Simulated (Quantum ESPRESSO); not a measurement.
**Geometry relaxation of NiRh (part 2 of 2)**

The same run, continued: NiRh (P-1, 2 atoms in the cell); Kohn-Sham DFT of a periodic cell, PBEsol, GBRV 1.5 PBEsol, spin-polarised (Quantum ESPRESSO 7.5); cutoff 612.26 eV, 5×5×5 k-mesh, fermi-dirac of 0.05 eV, collinear spins. The structure derives from a Materials Project entry.

Geometry of the input (Å; fractional positions):
```
1.3179  0.7653  4.1117
-1.3103  0.7521  4.1117
-0.0076  -1.5174  4.1117
Rh 0.5000  0.5000  0.5000
Ni 0.0000  0.0000  0.0000
```

### Output, continued
```
     iteration #  6     ecut=    45.00 Ry     beta= 0.30
     Davidson diagonalization with overlap
     ethr =  1.72E-03,  avg # of iterations =  1.0

     negative rho (up, down):  2.860E-02 2.861E-02

     total energy              =    -514.25016254 Ry
     estimated scf accuracy    <       0.18929252 Ry

     total magnetization       =     0.44 Bohr mag/cell
     absolute magnetization    =     0.49 Bohr mag/cell

     iteration #  7     ecut=    45.00 Ry     beta= 0.30
     Davidson diagonalization with overlap
     ethr =  5.74E-04,  avg # of iterations =  1.0

     negative rho (up, down):  2.774E-02 2.848E-02

     total energy              =    -514.22200399 Ry
     estimated scf accuracy    <       0.20869194 Ry

     total magnetization       =     0.41 Bohr mag/cell
     absolute magnetization    =     0.47 Bohr mag/cell

     iteration #  8     ecut=    45.00 Ry     beta= 0.30
     Davidson diagonalization with overlap
     ethr =  5.74E-04,  avg # of iterations =  1.0

     negative rho (up, down):  2.783E-02 2.852E-02

     total energy              =    -514.23644219 Ry
     estimated scf accuracy    <       0.00469313 Ry

     total magnetization       =     0.62 Bohr mag/cell
     absolute magnetization    =     0.67 Bohr mag/cell

     iteration #  9     ecut=    45.00 Ry     beta= 0.30
     Davidson diagonalization with overlap
     ethr =  1.42E-05,  avg # of iterations =  1.7

     negative rho (up, down):  2.776E-02 2.853E-02

     total energy              =    -514.23707345 Ry
     estimated scf accuracy    <       0.00772793 Ry

     total magnetization       =     0.66 Bohr mag/cell
     absolute magnetization    =     0.71 Bohr mag/cell

     iteration # 10     ecut=    45.00 Ry     beta= 0.30
     Davidson diagonalization with overlap
     ethr =  1.42E-05,  avg # of iterations =  1.0

     negative rho (up, down):  2.779E-02 2.852E-02

     total energy              =    -514.23790751 Ry
     estimated scf accuracy    <       0.02120885 Ry

     total magnetization       =     0.72 Bohr mag/cell
     absolute magnetization    =     0.77 Bohr mag/cell

     iteration # 11     ecut=    45.00 Ry     beta= 0.30
     Davidson diagonalization with overlap
     ethr =  1.42E-05,  avg # of iterations =  1.0

     negative rho (up, down):  2.764E-02 2.857E-02

     total energy              =    -514.23735827 Ry
     estimated scf accuracy    <       0.04329674 Ry

     total magnetization       =     0.74 Bohr mag/cell
     absolute magnetization    =     0.79 Bohr mag/cell

     iteration # 12     ecut=    45.00 Ry     beta= 0.30
     Davidson diagonalization with overlap
     ethr =  1.42E-05,  avg # of iterations =  1.0

     negative rho (up, down):  2.760E-02 2.872E-02

     total energy              =    -514.23483256 Ry
     estimated scf accuracy    <       0.02668197 Ry

     total magnetization       =     0.81 Bohr mag/cell
     absolute magnetization    =     0.87 Bohr mag/cell

     iteration # 13     ecut=    45.00 Ry     beta= 0.30
     Davidson diagonalization with overlap
     ethr =  1.42E-05,  avg # of iterations =  1.0

     negative rho (up, down):  2.759E-02 2.865E-02

     total energy              =    -514.23644635 Ry
     estimated scf accuracy    <       0.00007634 Ry

     total magnetization       =     0.85 Bohr mag/cell
     absolute magnetization    =     0.93 Bohr mag/cell

     iteration # 14     ecut=    45.00 Ry     beta= 0.30
     Davidson diagonalization with overlap
     ethr =  2.31E-07,  avg # of iterations =  1.6

     negative rho (up, down):  2.744E-02 2.876E-02

     total energy              =    -514.23637200 Ry
     estimated scf accuracy    <       0.00169739 Ry

     total magnetization       =     0.81 Bohr mag/cell
     absolute magnetization    =     0.88 Bohr mag/cell

     iteration # 15     ecut=    45.00 Ry     beta= 0.30
     Davidson diagonalization with overlap
     ethr =  2.31E-07,  avg # of iterations =  2.0

     negative rho (up, down):  2.744E-02 2.877E-02

     total energy              =    -514.23663820 Ry
     estimated scf accuracy    <       0.00018897 Ry

     total magnetization       =     0.91 Bohr mag/cell
     absolute magnetization    =     0.99 Bohr mag/cell

     iteration # 16     ecut=    45.00 Ry     beta= 0.30
     Davidson diagonalization with overlap
     ethr =  2.31E-07,  avg # of iterations =  1.0

     negative rho (up, down):  2.738E-02 2.881E-02

     total energy              =    -514.23660988 Ry
     estimated scf accuracy    <       0.00007898 Ry

     total magnetization       =     0.90 Bohr mag/cell
     absolute magnetization    =     0.99 Bohr mag/cell

     iteration # 17     ecut=    45.00 Ry     beta= 0.30
     Davidson diagonalization with overlap
     ethr =  2.31E-07,  avg # of iterations =  1.1

     negative rho (up, down):  2.737E-02 2.881E-02

     total energy              =    -514.23664607 Ry
     estimated scf accuracy    <       0.00001014 Ry

     total magnetization       =     0.94 Bohr mag/cell
     absolute magnetization    =     1.03 Bohr mag/cell

     iteration # 18     ecut=    45.00 Ry     beta= 0.30
     Davidson diagonalization with overlap
     ethr =  3.07E-08,  avg # of iterations =  1.0

     negative rho (up, down):  2.736E-02 2.882E-02

     total energy              =    -514.23664734 Ry
     estimated scf accuracy    <       0.00000062 Ry

     total magnetization       =     0.94 Bohr mag/cell
     absolute magnetization    =     1.04 Bohr mag/cell

     iteration # 19     ecut=    45.00 Ry     beta= 0.30
     Davidson diagonalization with overlap
     ethr =  1.88E-09,  avg # of iterations =  1.4

     negative rho (up, down):  2.736E-02 2.882E-02

     total energy              =    -514.23664740 Ry
     estimated scf accuracy    <       0.00000042 Ry

     total magnetization       =     0.95 Bohr mag/cell
     absolute magnetization    =     1.04 Bohr mag/cell

     iteration # 20     ecut=    45.00 Ry     beta= 0.30
     Davidson diagonalization with overlap
     ethr =  1.29E-09,  avg # of iterations =  1.0

     negative rho (up, down):  2.736E-02 2.882E-02

     total energy              =    -514.23664749 Ry
     estimated scf accuracy    <       0.00000005 Ry

     total magnetization       =     0.95 Bohr mag/cell
     absolute magnetization    =     1.04 Bohr mag/cell

     iteration # 21     ecut=    45.00 Ry     beta= 0.30
     Davidson diagonalization with overlap
     ethr =  1.61E-10,  avg # of iterations =  1.0

     negative rho (up, down):  2.736E-02 2.882E-02

     total energy              =    -514.23664749 Ry
     estimated scf accuracy    <       0.00000001 Ry

     total magnetization       =     0.95 Bohr mag/cell
     absolute magnetization    =     1.04 Bohr mag/cell

     iteration # 22     ecut=    45.00 Ry     beta= 0.30
     Davidson diagonalization with overlap
     ethr =  3.67E-11,  avg # of iterations =  1.3

     negative rho (up, down):  2.736E-02 2.882E-02

     total energy              =    -514.23664750 Ry
     estimated scf accuracy    <          6.0E-10 Ry

     total magnetization       =     0.95 Bohr mag/cell
     absolute magnetization    =     1.04 Bohr mag/cell

     iteration # 23     ecut=    45.00 Ry     beta= 0.30
     Davidson diagonalization with overlap
     ethr =  1.81E-12,  avg # of iterations =  2.0

     negative rho (up, down):  2.736E-02 2.882E-02

     Magnetic moment per site  (integrated on atomic sphere of radius R)
     atom   1 (R=0.240)  charge= 12.8292  magn=  0.2993
     atom   2 (R=0.240)  charge= 16.8118  magn=  0.6857

     End of self-consistent calculation

     Number of k-points >= 100: set verbosity='high' to print the bands.

     the Fermi energy is    19.7810 ev

!    total energy              =    -514.23664750 Ry
     estimated scf accuracy    <          9.7E-11 Ry
     smearing contrib. (-TS)   =      -0.00197493 Ry
     internal energy E=F+TS    =    -514.23467257 Ry

     The total energy is F=E-TS. E is the sum of the following terms:
     one-electron contribution =    -226.09599685 Ry
     hartree contribution      =     138.54194449 Ry
     xc contribution           =     -64.99914980 Ry
     ewald contribution        =    -361.68147042 Ry

     total magnetization       =     0.95 Bohr mag/cell
     absolute magnetization    =     1.04 Bohr mag/cell

     convergence has been achieved in  23 iterations

     negative rho (up, down):  2.736E-02 2.882E-02

     Forces acting on atoms (cartesian axes, Ry/au):

     atom    1 type  1   force =     0.00000000    0.00000000    0.00000000
     atom    2 type  2   force =     0.00000000    0.00000000    0.00000000

     Total force =     0.000000     Total SCF correction =     0.000000

     Computing stress (Cartesian axis) and pressure

     negative rho (up, down):  2.736E-02 2.882E-02
          total   stress  (Ry/bohr**3)                   (kbar)     P=      -17.44
  -0.00024452  -0.00009176   0.00002390          -35.97      -13.50        3.52
  -0.00009176  -0.00024241  -0.00000024          -13.50      -35.66       -0.04
   0.00002390  -0.00000024   0.00013131            3.52       -0.04       19.32

     BFGS Geometry Optimization
     Energy error            =      0.0E+00 Ry
     Gradient error          =      0.0E+00 Ry/Bohr

     bfgs converged in   1 scf cycles and   0 bfgs steps
     (criteria: energy <  1.0E-05 Ry, force <  4.0E-04 Ry/Bohr)

     End of BFGS Geometry Optimization

     Final energy             =    -514.2366475019 Ry
Begin final coordinates

ATOMIC_POSITIONS (crystal)
Rh               0.5000000000        0.5000000000        0.5000000000
Ni               0.0000000000        0.0000000000        0.0000000000
End final coordinates

=------------------------------------------------------------------------------=
   JOB DONE.
=------------------------------------------------------------------------------=
```

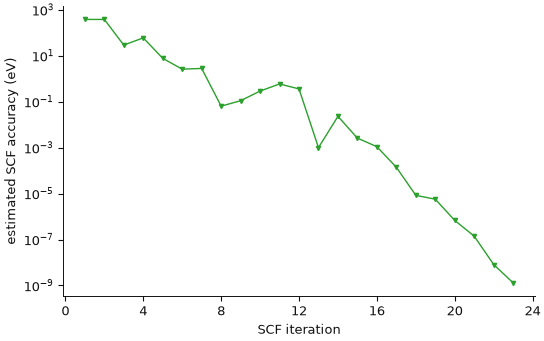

*Convergence of the self-consistent field: estimated SCF accuracy against the iteration.*

The field takes 23 iterations in all.

### Summary

| quantity | value |
| --- | --- |
| outcome | converged |
| space group (tolerance 0.01 Å) | P-1 (2) |
| electrons treated | 33 |
| free energy | −6996.5460 eV |
| Fermi energy | 19.781 eV |
| gap on the k-point mesh | none (metallic) |
| net moment of the cell | 0.95 μB |
| integrated absolute moment | 1.04 μB |
| pressure | −1.74 GPa |
| final volume | 24.60 Å³ |
| largest force (length of the vector) | under 0.001 eV/Å |
| hardware | 2 threads of Arm Neoverse V2, 24 GiB of memory available, shared host |
| wall time | 88 s (CPU time 2.9 min) |
| peak memory | 0.32 GiB |

Notes on the run: negative rho. Points of doubt noted for this run: coarse mesh. The k-point mesh is coarse for a cell of this size, so the results may not be converged.
